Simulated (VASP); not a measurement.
# N on the Si site in a supercell of TiSi2

Wanted: what N on the Si site costs in TiSi2 and how the lattice relaxes round it. The start is a computed cell from the Materials Project.

Main program and level: VASP 6.6.1; PBE; plane waves and PAW (Ti, Si), in the first sound run; inputs show where later runs differ.

### 1. The host crystal

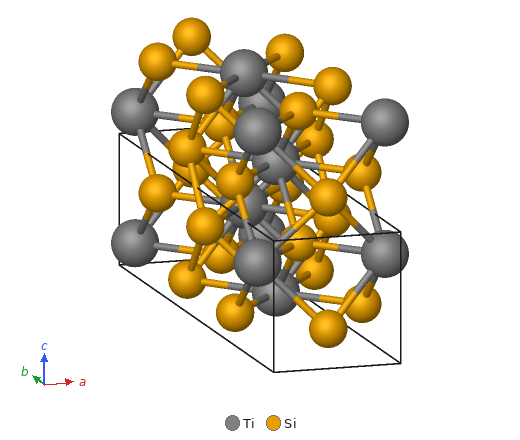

Start, viewed slightly off an axis; titanium grey, silicon orange. 1×1×2 cells are drawn. This picture shows the conventional cell, with its axes. Some periodic images of atoms are drawn too.

### 2. The host at zero pressure

Cell and atoms are relaxed first, so that later runs start from this functional's own cell.

Contents of INCAR:

```
SYSTEM = TiSi2
PREC = Accurate
ENCUT = 400
EDIFF = 1E-06
NELM = 120
ISMEAR = 0
SIGMA = 0.05
LREAL = .FALSE.
ALGO = Normal
GGA = PE
NBANDS = 18
LASPH = .TRUE.
LORBIT = 11
LWAVE = .FALSE.
LCHARG = .FALSE.
KPAR = 4
IBRION = 2
NSW = 40
ISIF = 3
EDIFFG = -0.02
POTIM = 0.4
```

Contents of POSCAR:

```
TiSi2
1.0
    1.7651050250     -6.7592815350      0.0000000000
    1.7651050250      6.7592815350      0.0000000000
    0.0000000000      0.0000000000      3.5651739700
Ti Si
2 4
Direct
    0.1031180800      0.8968819200      0.2500000000
    0.8968819200      0.1031180800      0.7500000000
    0.7503148200      0.2496851800      0.2500000000
    0.2496851800      0.7503148200      0.7500000000
    0.4417485500      0.5582514500      0.2500000000
    0.5582514500      0.4417485500      0.7500000000
```

Contents of KPOINTS:

```
Automatic mesh
0
Gamma
6 6 5
0 0 0
```

PAW data sets: Ti and Si (PBE family, release 64).

The run is started by

```
$ mpirun -np 4 vasp_std
```

Log:

```text
[banner, memory and clock lines left out]
running    4 mpi-ranks, on    1 nodes
 distrk:  each k-point on    1 cores,    4 groups
 distr:  one band on    1 cores,    1 groups

 POSCAR found type information on POSCAR TiSi
 POSCAR found :  2 types and       6 ions
 LDA part: xc-table for (Slater+PW92), standard interpolation
 POSCAR, INCAR and KPOINTS ok, starting setup
 FFT: planning ... GRIDC
 FFT: planning ... GRID_SOFT
 FFT: planning ... GRID
 WAVECAR not read
 entering main loop
       N       E                     dE             d eps       ncg     rms          rms(c)
DAV:   1     0.949538134253E+02    0.94954E+02   -0.75020E+03  1404   0.943E+02
DAV:   2    -0.309705918398E+02   -0.12592E+03   -0.12235E+03  1412   0.214E+02
DAV:   3    -0.441303024352E+02   -0.13160E+02   -0.12983E+02  2006   0.644E+01
DAV:   4    -0.443846975222E+02   -0.25440E+00   -0.25200E+00  1910   0.957E+00
DAV:   5    -0.443884562820E+02   -0.37588E-02   -0.37554E-02  1998   0.122E+00    0.247E+01
DAV:   6    -0.413470827852E+02    0.30414E+01   -0.39308E+01  2040   0.382E+01    0.712E+00
DAV:   7    -0.408010182926E+02    0.54606E+00   -0.11295E+01  2054   0.245E+01    0.824E+00
DAV:   8    -0.405688765648E+02    0.23214E+00   -0.16278E+00  1938   0.946E+00    0.656E-01
DAV:   9    -0.405671378862E+02    0.17387E-02   -0.50046E-02  1930   0.163E+00    0.507E-01
DAV:  10    -0.405671350965E+02    0.27897E-05   -0.14246E-03  1952   0.272E-01    0.174E-01
DAV:  11    -0.405671399813E+02   -0.48848E-05   -0.37137E-04  1884   0.153E-01    0.432E-02
DAV:  12    -0.405671364461E+02    0.35352E-05   -0.89664E-05  1982   0.711E-02    0.153E-02
DAV:  13    -0.405671332889E+02    0.31572E-05   -0.57957E-06  1814   0.170E-02    0.535E-03
DAV:  14    -0.405671328002E+02    0.48865E-06   -0.50029E-07   902   0.484E-03
   1 F= -.40567133E+02 E0= -.40566459E+02  d E =-.405671E+02
 curvature:   0.00 expect dE= 0.000E+00 dE for cont linesearch  0.000E+00
 trial: gam= 0.00000 g(F)=  0.278E-02 g(S)=  0.164E-01 ort = 0.000E+00 (trialstep = 0.100E+01)
 search vector abs. value=  0.192E-01
 bond charge predicted
       N       E                     dE             d eps       ncg     rms          rms(c)
DAV:   1    -0.405753565184E+02   -0.82232E-02   -0.25159E-01  1450   0.382E+00    0.874E-01
DAV:   2    -0.405735526468E+02    0.18039E-02   -0.56774E-03  1872   0.468E-01    0.501E-01
DAV:   3    -0.405724123189E+02    0.11403E-02   -0.16227E-03  1774   0.241E-01    0.445E-02
DAV:   4    -0.405723975565E+02    0.14762E-04   -0.72303E-05  2018   0.601E-02    0.361E-02
DAV:   5    -0.405723901960E+02    0.73605E-05   -0.13882E-05  1916   0.199E-02    0.238E-02
DAV:   6    -0.405723884849E+02    0.17111E-05   -0.36526E-06  1520   0.146E-02    0.972E-03
DAV:   7    -0.405723869389E+02    0.15460E-05   -0.20168E-06  1162   0.102E-02    0.347E-03
DAV:   8    -0.405723868425E+02    0.96460E-07   -0.63217E-07   784   0.691E-03
   2 F= -.40572387E+02 E0= -.40571702E+02  d E =-.525404E-02
[...]
3 F= -.40573668E+02 E0= -.40572989E+02  d E =-.653478E-02
[...]
4 F= -.40574422E+02 E0= -.40573748E+02  d E =-.754339E-03
[...]
5 F= -.40574882E+02 E0= -.40574217E+02  d E =-.121425E-02
 curvature:  -1.26 expect dE=-0.109E-03 dE for cont linesearch -0.344E-08
 trial: gam= 0.09724 g(F)=  0.717E-04 g(S)=  0.143E-04 ort = 0.168E-05 (trialstep = 0.123E+01)
 search vector abs. value=  0.962E-04
 bond charge predicted
       N       E                     dE             d eps       ncg     rms          rms(c)
DAV:   1    -0.405749518968E+02   -0.70285E-04   -0.35619E-03  1416   0.305E-01    0.193E-02
DAV:   2    -0.405749430242E+02    0.88726E-05   -0.43656E-05  2002   0.478E-02    0.115E-02
DAV:   3    -0.405749409506E+02    0.20736E-05   -0.99597E-06  1876   0.173E-02    0.641E-03
DAV:   4    -0.405749402727E+02    0.67787E-06   -0.16268E-06  1028   0.888E-03
   6 F= -.40574940E+02 E0= -.40574276E+02  d E =-.584491E-04
 trial-energy change:   -0.000058  1 .order   -0.000060   -0.000106   -0.000015
 step:   1.4316(harm=  1.4316)  dis= 0.00169  next Energy=   -40.574943 (dE=-0.617E-04)
 reached required accuracy - stopping structural energy minimisation
```

The job ended after 30 s (4 MPI ranks of Intel Xeon 6975P-C (Granite Rapids), shared host; peak memory 0.97 GiB).

Lines that name or quote the potential files are left out of all logs, and their timing lines are given in words.

Parts of OUTCAR (step 2):

```text
ion  position               nearest neighbor table
   1  0.103  0.897  0.250-   6 2.58   6 2.58   6 2.58   6 2.58   3 2.66   3 2.66   4 2.67   4 2.67
                             5 2.81   5 2.81
   2  0.897  0.103  0.750-   5 2.58   5 2.58   5 2.58   5 2.58   4 2.66   4 2.66   3 2.67   3 2.67
                             6 2.81   6 2.81
   3  0.750  0.250  0.250-   4 2.51   4 2.51   4 2.51   4 2.51   1 2.66   1 2.66   2 2.67   2 2.67
                             5 3.13   5 3.13
   4  0.250  0.750  0.750-   3 2.51   3 2.51   3 2.51   3 2.51   2 2.66   2 2.66   1 2.67   1 2.67
                             6 3.13   6 3.13
   5  0.442  0.558  0.250-   6 2.38   6 2.38   2 2.58   2 2.58   2 2.58   2 2.58   1 2.81   1 2.81
                             3 3.13   3 3.13
   6  0.558  0.442  0.750-   5 2.38   5 2.38   1 2.58   1 2.58   1 2.58   1 2.58   2 2.81   2 2.81
                             4 3.13   4 3.13

  LATTYP: Found a base centered orthorhombic cell.
 ALAT       =     3.5302100500
 B/A-ratio  =     3.8293934011
 C/A-ratio  =     1.0099042039

 Subroutine GETGRP returns: Found  8 space group operations
 (whereof  4 operations were pure point group operations)

The static configuration has the point symmetry C_2h.
 The point group associated with its full space group is D_2h.

 Found     39 irreducible k-points:

   k-points           NKPTS =     39   k-points in BZ     NKDIM =     39   number of bands    NBANDS=     18

   dimension x,y,z NGX =    48 NGY =   48 NGZ =   24
   dimension x,y,z NGXF=    96 NGYF=   96 NGZF=   48

   ENCUT  =  400.0 eV  29.40 Ry    5.42 a.u.  11.39 11.39  5.81*2*pi/ulx,y,z

   NELECT =      24.0000    total number of electrons

 k-points in reciprocal lattice and weights: Automatic mesh
   0.00000000  0.00000000  0.00000000       0.006
   0.16666667  0.00000000  0.00000000       0.022
   0.33333333 -0.00000000  0.00000000       0.022
   0.50000000 -0.00000000  0.00000000       0.011
   0.16666667  0.16666667  0.00000000       0.011
   0.33333333  0.16666667  0.00000000       0.022
   0.50000000  0.16666667  0.00000000       0.022
  -0.33333333  0.16666667  0.00000000       0.022
  -0.16666667  0.16666667  0.00000000       0.011
[...]
-0.33333333  0.33333333  0.40000000       0.022
   0.50000000  0.50000000  0.40000000       0.011

 average (electrostatic) potential at core
       1 -21.5386       2 -21.5386       3 -81.5122       4 -81.5122       5 -81.4327
       6 -81.4327

 E-fermi :   8.2498

 k-point     1 :       0.0000    0.0000    0.0000
  band No.  band energies     occupation
    ...
      7       5.7634      2.00000
      8       5.7791      2.00000
      9       6.1629      2.00000
     10       6.2436      2.00000
     11       6.2457      2.00000
     12       8.6938      0.00000
     13       8.9887      0.00000
     14       9.0360      0.00000
     15       9.1216      0.00000
     16       9.5616      0.00000
    ...

 k-point     2 :       0.1667    0.0000    0.0000
  band No.  band energies     occupation
    ...
      8       5.6491      2.00000
      9       5.8485      2.00000
     10       6.7785      2.00000
     11       6.9392      2.00000
     12       8.1969      1.86548
     13       8.8539      0.00000
     14       9.1129      0.00000
     15       9.2397      0.00000
     16       9.3398      0.00000
     17       9.8399      0.00000
    ...

 k-point     3 :       0.3333   -0.0000    0.0000
  band No.  band energies     occupation
    ...
      8       5.8616      2.00000
      9       6.1858      2.00000
     10       6.9794      2.00000
     11       7.2709      2.00000
     12       7.4103      2.00000
     13       8.5518      0.00000
     14       8.8865      0.00000
     15       9.3435      0.00000
     16       9.8119      0.00000
     17      10.0418      0.00000
    ...

  Total       -0.0029389     -0.0282173     -0.0141917      0.0000000     -0.0000000      0.0000000
  in kB       -0.0548354     -0.5264840     -0.2647915      0.0000000     -0.0000000      0.0000000
  external PRESSURE =      -0.2820370 kB  Pullay stress =       0.0000000 kB

  energy-cutoff  :      400.00
  volume of cell :       85.87
      direct lattice vectors                 reciprocal lattice vectors
     1.773766872 -6.756728134  0.000000000     0.281885973 -0.074000313  0.000000000
     1.773766872  6.756728134 -0.000000000     0.281885973  0.074000313 -0.000000000
     0.000000000  0.000000000  3.582434454     0.000000000  0.000000000  0.279139790

 POSITION                                       TOTAL-FORCE (eV/Angst)
 -----------------------------------------------------------------------------------
      1.77377      5.36578      0.89561         0.000000      0.006053     -0.000000
      1.77377     -5.36578      2.68683         0.000000     -0.006053      0.000000
      1.77377     -3.38426      0.89561         0.000000      0.003192     -0.000000
      1.77377      3.38426      2.68683         0.000000     -0.003192      0.000000
      1.77377      0.80234      0.89561         0.000000     -0.002908      0.000000
      1.77377     -0.80234      2.68683         0.000000      0.002908     -0.000000
 -----------------------------------------------------------------------------------
    total drift:                                0.000000     -0.000000     -0.000000

  FREE ENERGIE OF THE ION-ELECTRON SYSTEM (eV)
  ---------------------------------------------------
  free  energy   TOTEN  =       -40.5749402727 eV

  energy  without entropy=      -40.5736115335  energy(sigma->0) =      -40.57427590

 reached required accuracy - stopping structural energy minimisation

 total charge
# of ion       s       p       d       tot
------------------------------------------
    1        0.402   0.622   2.783   3.807
    2        0.402   0.622   2.783   3.807
    3        0.748   0.878   0.000   1.627
    4        0.748   0.878   0.000   1.627
    5        0.771   0.905   0.000   1.676
    6        0.771   0.905   0.000   1.676
--------------------------------------------------
tot          3.844   4.811   5.565  14.220

[... 3 further parts left out ...]
```

The k-mesh is coarse for a metal. The data set Ti keeps the semicore shell frozen, which is cheaper and a little less accurate. The run keeps the 8 symmetry operations of its start, so it cannot find a distortion of lower symmetry.

Step by step:

| step | energy less that of the first step (eV) | largest force (eV/Å) | pressure (GPa) | volume (Å³) |
| --- | --- | --- | --- | --- |
| 1 | 0.0000 | 0.1866 | 1.65 | 85.07 |
| 2 | -0.0053 | 0.0557 | -0.96 | 86.52 |
| 3 | -0.0065 | 0.0948 | -0.18 | 86.07 |
| 4 | -0.0073 | 0.0581 | -0.10 | 85.98 |
| 5 | -0.0077 | 0.0303 | 0.03 | 85.85 |
| 6 | -0.0078 | 0.0061 | -0.03 | 85.87 |

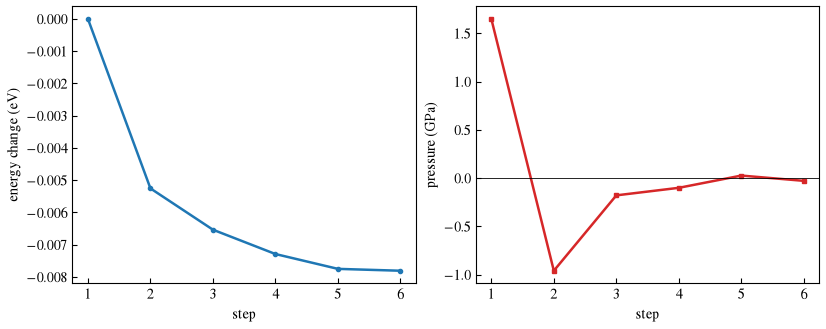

Energy and pressure along the relaxation.

| conventional cell, symmetrised | before | after | change |
| --- | --- | --- | --- |
| a (Å) | 3.530 | 3.548 | +0.5 % |
| b (Å) | 13.519 | 13.513 | -0.0 % |
| c (Å) | 3.565 | 3.582 | +0.5 % |
| volume (Å³/atom) | 14.18 | 14.31 | +0.9 % |

The atoms that moved most (Å, as changes of fractional coordinates times the final cell):

| atom | dx | dy | dz | length |
| --- | --- | --- | --- | --- |
| Si6 | 0.000 | -0.015 | 0.000 | 0.015 |
| Si5 | 0.000 | 0.015 | 0.000 | 0.015 |

The relaxed structure:

```cif
data_structure
_symmetry_space_group_name_H-M 'P 1'
_symmetry_Int_Tables_number 1
_cell_length_a 6.9857
_cell_length_b 6.9857
_cell_length_c 3.5824
_cell_angle_alpha 90.000
_cell_angle_beta 90.000
_cell_angle_gamma 150.581
_cell_volume 85.87
loop_
_atom_site_label
_atom_site_type_symbol
_atom_site_fract_x
_atom_site_fract_y
_atom_site_fract_z
_atom_site_occupancy
Ti1 Ti 0.10293 0.89707 0.25000 1
Ti2 Ti 0.89707 0.10293 0.75000 1
Si3 Si 0.75044 0.24956 0.25000 1
Si4 Si 0.24956 0.75044 0.75000 1
Si5 Si 0.44063 0.55937 0.25000 1
Si6 Si 0.55937 0.44063 0.75000 1
```

Numbers from this step:

| Item | Value |
| --- | --- |
| electronic steps | 41 |
| electrons | 24 |
| free energy (TOTEN) | -40.57 eV |
| energy at zero smearing | -40.57 eV |
| Fermi energy | 8.250 eV |
| metallic | yes |

The run ended after 6 ionic steps, 0.008 eV below its first step, once forces and stress met EDIFFG = -0.02.

[end of part 1 of 6]

[Lines on the potential files, build, host, timing and source positions are cut from VASP's logs without a mark.]

[Logs are printed without paths, hosts, clocks, repeated set-up lines and the standing remarks that a program may print on its own settings, such as how far it seeks lower states.]

[Hosts, paths, dates, database ids (printed as entryN), source tags and the programs' standing remarks are cut or masked in the printed files.]

[Runs that stopped without an error message from VASP are left out.]

[In band tables of VASP the shares of atoms and orbitals are scaled to a sum of 1 inside the atoms' spheres.]
